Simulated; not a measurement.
# The crystal structure of MgO₂

MgO₂ in the cubic space group Pa3̄, with a = 4.836 Å. Cell and atoms were relaxed with r²SCAN.

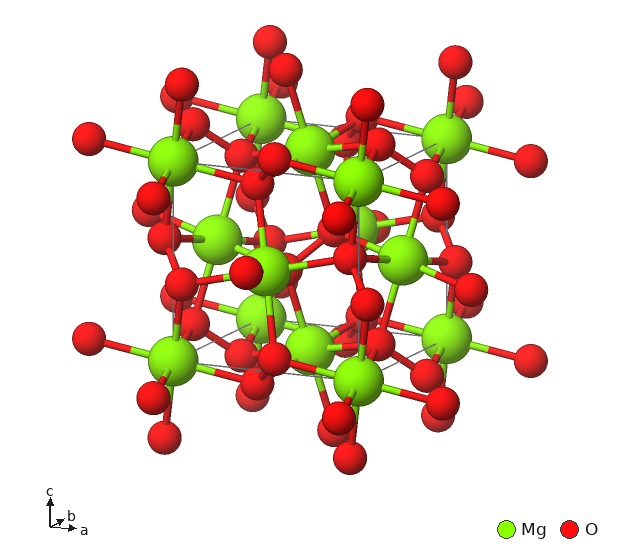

Thin lines mark the conventional cell. Atoms beyond the cell are drawn where they complete the neighbours of those inside.

## Read from the plot

1. By how many O atoms is Mg surrounded, and in which shape?
2. And seen from O: to which atoms is it bound?

## Answers

1. Six O, at the corners of an octahedron, 2.08 Å away.
2. To three Mg and one O.

Run time: 8.3 s on 4 threads of Arm Neoverse V2, shared host (cell relaxation, r2SCAN, MgO2, 12 atoms, k-mesh 4×4×4, cutoff 500 eV).
